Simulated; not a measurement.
## V_Si in SiO2 (P3_221), charge −2

How does the lattice of SiO2 (P3_221) respond to V_Si at charge −2, and which states lie at the filling edge? The model is a cell of 72 host atoms with 1 Si taken out.

Program: an electronic-structure code. Level of theory: plane-wave PAW DFT, PBEsol; relaxation and single points of a defect supercell at fixed charge in a uniform background. Results are calculated unless marked as measured.

## Step 1: Set-up

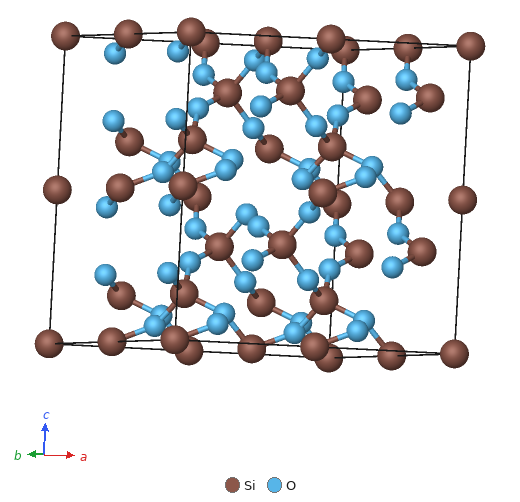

The starting structure, seen from a free direction (silicon brown, oxygen blue). Bonds to atoms that aren't drawn are left out. Some periodic images of atoms are drawn too.

The cell holds 71 atoms: 23 Si and 48 O. Cell: a = 9.896 Å, b = 9.896 Å, c = 10.882 Å, α = 90.0°, β = 90.0°, γ = 120.0°. It derives from SiO2 (space group P3_221). Nearest the centre at fractional (0.265, 0.265, 0.500): O16 at 1.62 Å, O5 at 1.62 Å, O7 at 1.62 Å, O14 at 1.62 Å, Si20 at 3.08 Å, Si45 at 3.08 Å, Si10 at 3.08 Å, Si3 at 3.08 Å. The cell carries charge −2.

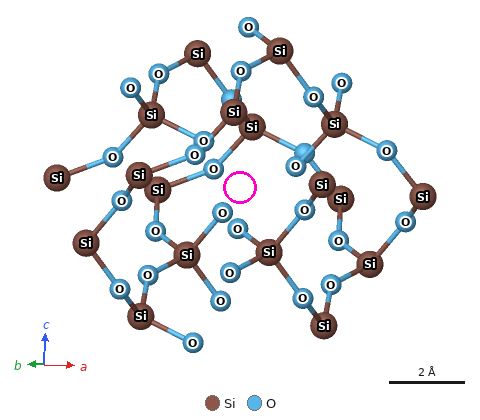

The atoms within 5 Å of the centre. A ring marks the centre wherever it is empty.

Known beforehand: the electronic dielectric constant, (2.49, 2.49, 2.52), and the static one, (4.62, 4.62, 4.85), from a response run on this crystal (DFPT, PBEsol) at that run's own cell.

The cell's shortest repeat is 9.9 Å.

## Step 2: Geometry, PBEsol

Each atom starts 0.05 Å or so off its site in a random direction: a symmetric start keeps its symmetry, and would miss off-centre moves and Jahn–Teller distortions. Forces are taken at one point at (¼, ¼, ¼). The cell holds 2 electrons more than the neutral one, with a uniform background that keeps it neutral on the whole.

A first try with fixed occupations did not converge (143 cycles in all, 2.1 min). This run has a Fermi–Dirac width of 0.01 eV.

File qm2.relax_smeared/input.yaml:

```yaml
crystal:
  lattice:
    - [9.89597334, 0.0, 0.0]
    - [-4.94798667, 8.57016431, 0.0]
    - [0.0, 0.0, 10.88247842]
  atoms:
    - { symbol: Si, position: [0.0, 0.23518716, 0.16666667] }
    - { symbol: Si, position: [0.26481284, 0.26481284, 0.0] }
    - { symbol: Si, position: [0.23518716, 0.0, 0.33333333] }
    - { symbol: O, position: [0.0728039, 0.36653248, 0.27390324] }
    - { symbol: O, position: [0.29372858, 0.4271961, 0.44056991] }
    - { symbol: O, position: [0.13346752, 0.20627142, 0.10723658] }
    - { symbol: O, position: [0.20627142, 0.13346752, 0.39276342] }
    - { symbol: O, position: [0.4271961, 0.29372858, 0.05943009] }
    - { symbol: O, position: [0.36653248, 0.0728039, 0.22609676] }
    - { symbol: Si, position: [0.0, 0.23518716, 0.66666667] }
    - { symbol: Si, position: [0.23518716, 0.0, 0.83333333] }
    - { symbol: O, position: [0.0728039, 0.36653248, 0.77390324] }
    - { symbol: O, position: [0.29372858, 0.4271961, 0.94056991] }
    - { symbol: O, position: [0.13346752, 0.20627142, 0.60723658] }
    - { symbol: O, position: [0.20627142, 0.13346752, 0.89276342] }
    - { symbol: O, position: [0.4271961, 0.29372858, 0.55943009] }
    - { symbol: O, position: [0.36653248, 0.0728039, 0.72609676] }
    - { symbol: Si, position: [0.0, 0.73518716, 0.16666667] }
    - { symbol: Si, position: [0.26481284, 0.76481284, 0.0] }
    - { symbol: Si, position: [0.23518716, 0.5, 0.33333333] }
    - { symbol: O, position: [0.0728039, 0.86653248, 0.27390324] }
    - { symbol: O, position: [0.29372858, 0.9271961, 0.44056991] }
    - { symbol: O, position: [0.13346752, 0.70627142, 0.10723658] }
    - { symbol: O, position: [0.20627142, 0.63346752, 0.39276342] }
    - { symbol: O, position: [0.4271961, 0.79372858, 0.05943009] }
    - { symbol: O, position: [0.36653248, 0.5728039, 0.22609676] }
    - { symbol: Si, position: [0.0, 0.73518716, 0.66666667] }
    - { symbol: Si, position: [0.26481284, 0.76481284, 0.5] }
    - { symbol: Si, position: [0.23518716, 0.5, 0.83333333] }
    - { symbol: O, position: [0.0728039, 0.86653248, 0.77390324] }
    - { symbol: O, position: [0.29372858, 0.9271961, 0.94056991] }
    - { symbol: O, position: [0.13346752, 0.70627142, 0.60723658] }
    - { symbol: O, position: [0.20627142, 0.63346752, 0.89276342] }
    - { symbol: O, position: [0.4271961, 0.79372858, 0.55943009] }
    - { symbol: O, position: [0.36653248, 0.5728039, 0.72609676] }
    - { symbol: Si, position: [0.5, 0.23518716, 0.16666667] }
    - { symbol: Si, position: [0.76481284, 0.26481284, 0.0] }
    - { symbol: Si, position: [0.73518716, 0.0, 0.33333333] }
    - { symbol: O, position: [0.5728039, 0.36653248, 0.27390324] }
    - { symbol: O, position: [0.79372858, 0.4271961, 0.44056991] }
    - { symbol: O, position: [0.63346752, 0.20627142, 0.10723658] }
    - { symbol: O, position: [0.70627142, 0.13346752, 0.39276342] }
    - { symbol: O, position: [0.9271961, 0.29372858, 0.05943009] }
    - { symbol: O, position: [0.86653248, 0.0728039, 0.22609676] }
    - { symbol: Si, position: [0.5, 0.23518716, 0.66666667] }
    - { symbol: Si, position: [0.76481284, 0.26481284, 0.5] }
    - { symbol: Si, position: [0.73518716, 0.0, 0.83333333] }
    - { symbol: O, position: [0.5728039, 0.36653248, 0.77390324] }
    - { symbol: O, position: [0.79372858, 0.4271961, 0.94056991] }
    - { symbol: O, position: [0.63346752, 0.20627142, 0.60723658] }
    - { symbol: O, position: [0.70627142, 0.13346752, 0.89276342] }
    - { symbol: O, position: [0.9271961, 0.29372858, 0.55943009] }
    - { symbol: O, position: [0.86653248, 0.0728039, 0.72609676] }
    - { symbol: Si, position: [0.5, 0.73518716, 0.16666667] }
    - { symbol: Si, position: [0.76481284, 0.76481284, 0.0] }
    - { symbol: Si, position: [0.73518716, 0.5, 0.33333333] }
    - { symbol: O, position: [0.5728039, 0.86653248, 0.27390324] }
    - { symbol: O, position: [0.79372858, 0.9271961, 0.44056991] }
    - { symbol: O, position: [0.63346752, 0.70627142, 0.10723658] }
    - { symbol: O, position: [0.70627142, 0.63346752, 0.39276342] }
    - { symbol: O, position: [0.9271961, 0.79372858, 0.05943009] }
    - { symbol: O, position: [0.86653248, 0.5728039, 0.22609676] }
    - { symbol: Si, position: [0.5, 0.73518716, 0.66666667] }
    - { symbol: Si, position: [0.76481284, 0.76481284, 0.5] }
    - { symbol: Si, position: [0.73518716, 0.5, 0.83333333] }
    - { symbol: O, position: [0.5728039, 0.86653248, 0.77390324] }
    - { symbol: O, position: [0.79372858, 0.9271961, 0.94056991] }
    - { symbol: O, position: [0.63346752, 0.70627142, 0.60723658] }
    - { symbol: O, position: [0.70627142, 0.63346752, 0.89276342] }
    - { symbol: O, position: [0.9271961, 0.79372858, 0.55943009] }
    - { symbol: O, position: [0.86653248, 0.5728039, 0.72609676] }
  host:
    repeats: [2, 2, 2]
    atoms:
      - { symbol: Si, position: [0.0, 0.47037431, 0.33333333] }
      - { symbol: Si, position: [0.52962569, 0.52962569, 0.0] }
      # ... 7 more atoms of the perfect host
total_charge: -2
basis:
  ecutwfc: 420
  xc_grid: 2
hamiltonian:
  xc: pbesol
kpoints:
  mp_grid: { grid: [1, 1, 1], shift: [0.25, 0.25, 0.25] }
scf:
  occupations: { method: fermi_dirac, width: 0.01 }
  max_iter: 80
output:
  forces: true
  charged_corrections:
    epsilon: [2.49, 2.49, 2.52]
    static_epsilon: [4.62, 4.62, 4.85]
    defect_position: [0.264813, 0.264813, 0.5]
relax:
  f_tol: 0.02
  max_steps: 80
  random_displacement: { amplitude: 0.05, seed: 2453 }
checkpoint:
  write: "../qm2.relax_smeared.run"
  compress: false
  write_wavefunctions: true
  write_every: 100000
```

Command:

```bash
$ dft run input.yaml --threads 8 --pin off --max-ram 22609MiB --backend cpu --events-out ev --progress --plain --runs-dir out
```

Numbers of over 12 decimals in the logs are rounded to 6 here.

Output:

```text
[... repeated set-up lines and file paths are left out, and long positions are rounded to six places ...]
Engine: dft, aarch64-unknown-linux-gnu
Pseudopotentials: kind: paw
Pseudopotential: Si, paw, valence charge 4, recommended cutoff 420 eV (normal), Si.paw
Pseudopotential: O, paw, valence charge 6, recommended cutoff 420 eV (normal), O.paw
Functional definition: PBEsol
  exchange = pbesol_x
  correlation = pbesol_c
Crystal: 71 atoms, lattice volume = 922.944 Å³
Basis set: ecut = 420 eV, 18049 PW (Γ), exchange–correlation on 144×144×150 points (8 copies of the dense FFT grid, shifted against one another)
Bands: 262, of which v1, the nominal top of the filled ones, is band 191 counted from 1 (190 counted from 0)
Symmetry: 1 space group operations
k-points: 1
Non-local potential: Si, projectors of the file, l = 0: 2, l = 1: 2, l = 2: 2
Non-local potential: O, projectors of the file, l = 0: 2, l = 1: 2, l = 2: 1
PAW form: soft (Blöchl's): semilocal exchange-correlation on the pseudo side does not see the compensation charge
PAW frozen core: Si, regenerated for the run's functional, and the local potential with it (the file was generated under x = pbe(κ = 0.804, μ = 0.219515), c = pbe(β = 0.066725))
PAW frozen core: O, regenerated for the run's functional, and the local potential with it (the file was generated under x = pbe(κ = 0.804, μ = 0.219515), c = pbe(β = 0.066725))
PAW one-centre angular grid: Si, 110 points (default); XC on 64 Gauss nodes
PAW one-centre angular grid: O, 110 points (default); XC on 64 Gauss nodes
Initial density: superposition of atomic densities (neutral atoms scaled as one to the charged cell's electrons: chi_scale 0, normalization atom), corrected by the library's trained network
Initial wavefunctions: pseudopotential atomic-orbital guess
Functional: x = pbesol(κ = 0.804, μ = 0.123457), c = pbesol(β = 0.046)
SCF iter   1: F=—  HF=-41271.201351 eV  |F-HF|=—  |Δ(HF+E_count)|=         —  Δρ=2.37e-2  dr2=4.99e0  ethr=1.77e-3  ⟨swp⟩=7.0  Hψ=1267  notcnv=0  defer=36
preconditioner: auto → LDOS  [insulator: Δε(μ)=0.030 eV  Ē_g=16.187 eV  σ=0.010 eV  W_gap=0.63  n_scr=212 (ndim 8)  ℏωp=23.9 eV  f_vac=0.123  D(μ)=61.71/eV (n_scr^D=672)  ε∞_Penn≈3.2  β→1.0]
SCF iter   2: F=—  HF=-41271.825768 eV  |F-HF|=—  |Δ(HF+E_count)|=   6.24e-1  Δρ=3.35e-2  dr2=7.34e0  ethr=1.31e-3  ⟨swp⟩=3.0  Hψ=501  notcnv=0  defer=66
SCF iter   3: F=—  HF=-41270.140383 eV  |F-HF|=—  |Δ(HF+E_count)|=    1.69e0  Δρ=1.69e-2  dr2=1.68e0  ethr=1.31e-3  ⟨swp⟩=2.0  Hψ=344  notcnv=0  defer=66
SCF iter   4: F=—  HF=-41270.001823 eV  |F-HF|=—  |Δ(HF+E_count)|=   1.39e-1  Δρ=2.00e-2  dr2=2.70e0  ethr=4.41e-4  ⟨swp⟩=2.0  Hψ=451  notcnv=0  defer=66
SCF iter   5: F=—  HF=-41269.867009 eV  |F-HF|=—  |Δ(HF+E_count)|=   1.35e-1  Δρ=1.57e-2  dr2=1.55e0  ethr=4.41e-4  ⟨swp⟩=1.0  Hψ=196  notcnv=0  defer=66
SCF iter   6: F=—  HF=-41269.795650 eV  |F-HF|=—  |Δ(HF+E_count)|=   7.14e-2  Δρ=5.65e-3  dr2=2.89e-1  ethr=4.05e-4  ⟨swp⟩=1.0  Hψ=302  notcnv=0  defer=66
SCF iter   7: F=—  HF=-41269.773983 eV  |F-HF|=—  |Δ(HF+E_count)|=   2.17e-2  Δρ=7.92e-3  dr2=5.52e-1  ethr=7.56e-5  ⟨swp⟩=2.0  Hψ=204  notcnv=0  defer=66
SCF iter   8: F=—  HF=-41269.769114 eV  |F-HF|=—  |Δ(HF+E_count)|=   4.87e-3  Δρ=7.01e-3  dr2=3.32e-1  ethr=7.56e-5  ⟨swp⟩=1.0  Hψ=196  notcnv=0  defer=66
SCF iter   9: F=—  HF=-41269.759306 eV  |F-HF|=—  |Δ(HF+E_count)|=   9.81e-3  Δρ=3.11e-3  dr2=5.74e-2  ethr=7.56e-5  ⟨swp⟩=1.0  Hψ=302  notcnv=0  defer=66
SCF iter  10: F=—  HF=-41269.756319 eV  |F-HF|=—  |Δ(HF+E_count)|=   2.99e-3  Δρ=1.83e-3  dr2=3.16e-2  ethr=1.50e-5  ⟨swp⟩=1.0  Hψ=196  notcnv=0  defer=66
SCF iter  11: F=—  HF=-41269.755928 eV  |F-HF|=—  |Δ(HF+E_count)|=   3.91e-4  Δρ=2.40e-3  dr2=6.08e-2  ethr=8.28e-6  ⟨swp⟩=2.0  Hψ=203  notcnv=0  defer=66
SCF iter  12: F=—  HF=-41269.755496 eV  |F-HF|=—  |Δ(HF+E_count)|=   4.32e-4  Δρ=1.62e-3  dr2=3.54e-2  ethr=8.28e-6  ⟨swp⟩=1.0  Hψ=196  notcnv=0  defer=66
SCF iter  13: F=—  HF=-41269.757531 eV  |F-HF|=—  |Δ(HF+E_count)|=   2.04e-3  Δρ=4.32e-3  dr2=7.70e-2  ethr=8.28e-6  ⟨swp⟩=1.0  Hψ=196  notcnv=0  defer=66  recentre
SCF iter  14: F=—  HF=-41269.755272 eV  |F-HF|=—  |Δ(HF+E_count)|=   2.26e-3  Δρ=1.21e-3  dr2=1.89e-2  ethr=8.28e-6  ⟨swp⟩=1.0  Hψ=196  notcnv=0  defer=66
SCF iter  15: F=—  HF=-41269.755090 eV  |F-HF|=—  |Δ(HF+E_count)|=   1.81e-4  Δρ=1.01e-3  dr2=1.36e-2  ethr=4.95e-6  ⟨swp⟩=1.0  Hψ=196  notcnv=0  defer=66
SCF iter  16: F=—  HF=-41269.754721 eV  |F-HF|=—  |Δ(HF+E_count)|=   3.69e-4  Δρ=1.20e-3  dr2=1.90e-2  ethr=3.57e-6  ⟨swp⟩=1.0  Hψ=196  notcnv=0  defer=66
SCF iter  17: F=—  HF=-41269.754524 eV  |F-HF|=—  |Δ(HF+E_count)|=   1.98e-4  Δρ=9.04e-4  dr2=6.29e-3  ethr=3.57e-6  ⟨swp⟩=1.0  Hψ=196  notcnv=0  defer=66
SCF iter  18: F=—  HF=-41269.753344 eV  |F-HF|=—  |Δ(HF+E_count)|=   1.18e-3  Δρ=5.17e-4  dr2=2.25e-3  ethr=1.65e-6  ⟨swp⟩=1.0  Hψ=196  notcnv=0  defer=66
SCF iter  19: F=—  HF=-41269.753334 eV  |F-HF|=—  |Δ(HF+E_count)|=   9.40e-6  Δρ=3.41e-4  dr2=1.29e-3  ethr=5.89e-7  ⟨swp⟩=2.0  Hψ=206  notcnv=0  defer=66
SCF iter  20: F=—  HF=-41269.753341 eV  |F-HF|=—  |Δ(HF+E_count)|=   6.72e-6  Δρ=2.79e-4  dr2=8.56e-4  ethr=3.38e-7  ⟨swp⟩=2.0  Hψ=197  notcnv=0  defer=66
[...]
SCF iter  34: F=-41269.753286 eV  HF=-41269.753290 eV  |F-HF|=4.60e-6  |Δ(HF+E_count)|=   2.31e-7  Δρ=2.44e-5  dr2=6.36e-6  ethr=2.62e-9  ⟨swp⟩=3.0  Hψ=603  notcnv=0
SCF 1 converged in 34 iterations: F = -41269.753286 eV  dr2 = 6.36e-6
  greatest PAW one-centre occupation: 0.879 electrons in one spin orbital (limit 2), on the O atom at site 13 (counted from 0), in its partial waves of l = 0
relax step   1: F+E_penalty+E_count = -41269.75328590 eV  Δ(F+E_penalty+E_count) = +0.000e0 eV  max|allowed force component| = 4.234e0 eV/Å  Δτ_max = 0.0000 Å  (34 SCF iters, dr2 threshold 1.00e-5 eV, accepted)
[...]
relax step   2: F+E_penalty+E_count = -41271.75646908 eV  Δ(F+E_penalty+E_count) = -2.003e0 eV  max|allowed force component| = 2.626e0 eV/Å  Δτ_max = 0.1208 Å  (20 SCF iters, dr2 threshold 1.00e-4 eV, accepted)
relax step   3: F+E_penalty+E_count = -41273.25536092 eV  Δ(F+E_penalty+E_count) = -1.499e0 eV  max|allowed force component| = 5.406e-1 eV/Å  Δτ_max = 0.1960 Å  (31 SCF iters, dr2 threshold 1.00e-4 eV, accepted)
relax step   4: F+E_penalty+E_count = -41273.44067475 eV  Δ(F+E_penalty+E_count) = -1.853e-1 eV  max|allowed force component| = 2.480e-1 eV/Å  Δτ_max = 0.2000 Å  (23 SCF iters, dr2 threshold 1.83e-5 eV, accepted)
relax step   5: F+E_penalty+E_count = -41273.40095254 eV  Δ(F+E_penalty+E_count) = +3.972e-2 eV  max|allowed force component| = 5.443e-1 eV/Å  Δτ_max = 0.2000 Å  (27 SCF iters, dr2 threshold 3.85e-6 eV, rejected (line search))
relax step   6: F+E_penalty+E_count = -41273.51631757 eV  Δ(F+E_penalty+E_count) = -7.564e-2 eV  max|allowed force component| = 1.660e-1 eV/Å  Δτ_max = 0.0970 Å  (27 SCF iters, accepted)
relax step   7: F+E_penalty+E_count = -41273.52604951 eV  Δ(F+E_penalty+E_count) = -9.732e-3 eV  max|allowed force component| = 3.465e-2 eV/Å  Δτ_max = 0.0537 Å  (49 SCF iters, dr2 threshold 5.80e-6 eV, accepted)
[...]
relax step   8: F+E_penalty+E_count = -41273.52736059 eV  Δ(F+E_penalty+E_count) = -1.311e-3 eV  max|allowed force component| = 7.987e-3 eV/Å  Δτ_max = 0.0168 Å  (45 SCF iters, accepted)
NSCF: frozen V_eff on 1 k-points
the band table was solved once a step of the walk had ended and its energy, with any forces and stress, was formed, with the checks that follow a solve (1250 applications of the Hamiltonian). They found nothing against the state; [...]
SCF converged after 45 iterations
Free energy (F): -41273.527361 eV
Harris-Foulkes:  -41273.527361 eV  (|F-HF|=6.77e-8)
Internal energy: -41273.491039 eV  (E = F + TS)
E sigma→0 (E₀):  -41273.509200 eV
Entropy (-TS):   -0.036321 eV (-0.512 meV/atom)
Fermi energy:    3.470342 eV
--- Per-component energies (eV) ---
  E_band       = -1763.103662
  E_kinetic    = 9574.984562
  E_local      = -23632.784520  (includes V_loc(G=0)·N_el)
  E_nonlocal   = 2885.390415
  E_hartree    = 8424.488884
  E_xc         = -4791.021849
  E_vxc        = -5611.810012  (∫ρ·V_xc dr)
  E_paw        = -18837.531707  (= ΣΔE_a)
  E_vpaw       = -1827.985807  (= ΣTr[D̂ρ^β])
  E_aug_tail   = 0.123678  (compensation charges beyond the density's cutoff)
  E_ewald      = -14899.560217
  E_core_change = 2.419715  (= ΣΔE_core)
  E_smearing   = -0.036321  (= −TS)
  E_closure    = 0.000000  (closes the sum)
  E_deformation_potential = -22.844688  (in the stress; not in F)
  Σ components = -41273.527361   (vs F -41273.527361, Δ=0.00e0)
--- Forces (eV/Å), atoms counted from 1 ---
  atom   1  Si    -0.00570343     0.00396907    -0.00186958
  atom   2  Si     0.00337005     0.00383326    -0.00099248
  atom   3  Si     0.00275969    -0.00009923     0.00459640
  atom   4  O      0.00080404    -0.00181653     0.00001651
  atom   5  O     -0.00291705     0.00169325     0.00144888
  [... 1 atom left out ...]
  atom   7  O     -0.00034037    -0.00223836    -0.00736710
  [... 2 atoms left out ...]
  atom  10  Si    -0.00221639     0.00424336    -0.00183472
  [... 3 atoms left out ...]
  atom  14  O      0.00051023     0.00047011     0.00267651
  [... 1 atom left out ...]
  atom  16  O     -0.00093197    -0.00079701     0.00113311
  atom  17  O     -0.00141879    -0.00171443    -0.00044353
  [... 2 atoms left out ...]
  atom  20  Si    -0.00798640     0.00135795    -0.00007724
  [... 24 atoms left out ...]
  atom  45  Si     0.00588769    -0.00443058     0.00107356
  [... 26 atoms left out ...]
  max |Σ_I F_I| component: 5.86e-5 eV/Å
--- Charged-cell corrections in eV (Makov–Payne, q = -2.000 e, ε = [4.620, 4.620, 4.850]) ---
  F (periodic)     = -41273.527361  (uncorrected; the corrections below are reported, never added to it)
  E_corr1          = +1.789427  (monopole, q²α_M/2ε̄L, of the cell on which ε is isotropic)
  F Makov-Payne    = -41271.737934  (F + E_corr1; no measured alignment; for a localised charge, not one spread in a band: unchecked)
  no potential alignment in this run, which stands beside a crystal: run the host's input off dft write-host-input, and read the two finished runs by dft place-levels (neither reads a slab, a wire or a sheet, whose cell leaves a vacuum)
--- Band table (eV) ---
  k-point 0: bands = ["-17.2582", "-17.0982", "-17.0728", "-17.0282", [... 254 left out ...] "13.6541", "13.7189", "13.7990", "13.8284"]
--- Relaxed structure (8 steps of the walk, 7 accepted, 0 SCFs on fresh bases) ---
  F+E_penalty+E_count = -41273.52736059 eV   max|allowed force component| = 7.987e-3 eV/Å
  atoms:
    - { symbol: Si, position: [0.004289, 0.242480, 0.172422] }
    - { symbol: Si, position: [0.266270, 0.265921, 0.000107] }
    - { symbol: Si, position: [0.227680, 0.015065, 0.336909] }
    - { symbol: O, position: [0.076999, 0.374210, 0.277554] }
    - { symbol: O, position: [0.293009, 0.463132, 0.468257] }
    [... 1 atom left out ...]
    - { symbol: O, position: [0.185320, 0.145813, 0.370854] }
    [... 2 atoms left out ...]
    - { symbol: Si, position: [0.015690, 0.227293, 0.663396] }
    [... 3 atoms left out ...]
    - { symbol: O, position: [0.146524, 0.184895, 0.629923] }
    [... 1 atom left out ...]
    - { symbol: O, position: [0.464075, 0.292207, 0.531550] }
    - { symbol: O, position: [0.375026, 0.076684, 0.722613] }
    [... 2 atoms left out ...]
    - { symbol: Si, position: [0.237373, 0.506883, 0.345365] }
    [... 24 atoms left out ...]
    - { symbol: Si, position: [0.507717, 0.236952, 0.654694] }
    [... 26 atoms left out ...]
```

Wall time 4.6 min (8 threads of Arm Neoverse V2, shared host); peak memory 1.6 GiB.

(Part 1 of 2 ends here.)

[Logs are printed without paths, hosts, clocks, repeated set-up lines and the standing remarks that a program may print on its own settings, such as how far it seeks lower states.]

[Hosts, paths, dates, database ids (printed as entryN), source tags and the programs' standing remarks are cut or masked in the printed files.]

[A defect's name tells the site on which it was built; relaxed atoms can leave that site.]

[For some hosts the program warned that the k-mesh of the response run may be too coarse for force constants and the static dielectric constant; such warnings are not shown here.]
